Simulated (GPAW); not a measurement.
```
Mg
1.0
     3.17683    0.00000    0.00000
    -1.58841    2.75121    0.00000
     0.00000    0.00000   10.31886
Mg
4
Direct
  0.66667 0.33333 0.75000
  0.00000 0.00000 0.50000
  0.33333 0.66667 0.25000
  0.00000 0.00000 0.00000
```

Space group P6₃/mmc; a structure from a database of computed crystals, not necessarily the ambient phase.

Method: GPAW Kohn-Sham DFT of a periodic cell, RPBE, GPAW PAW data sets (gpaw-data 1.2.1) in GPAW.

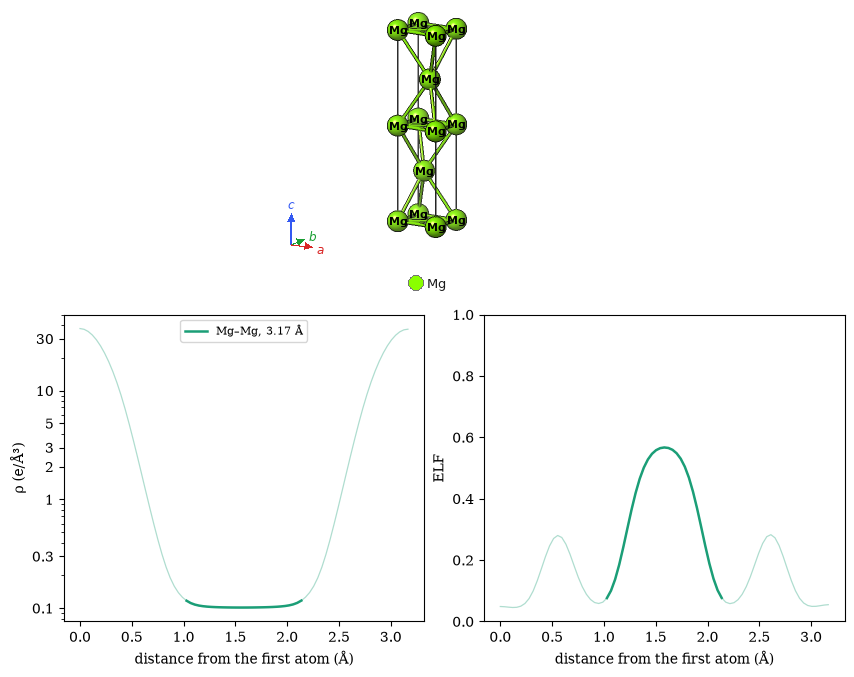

Mg. Valence charge density (pseudo) and electron localisation function along straight lines between neighbouring atoms. Thin, pale parts lie inside the atomic spheres. The structure is drawn too.

In a PAW calculation such maps are meaningful between the atoms, not at the nuclei.

**What can be read from the curves?**

Mg–Mg (3.17 Å): ρ is about 0.1 e/Å³ halfway; the ELF reaches about 0.55 near the midpoint.

Timing: the GPAW run behind this (4 atoms in its input) took 1.9 min (wall time) on one thread of Arm Neoverse V1. The host was shared, so the time is rough.
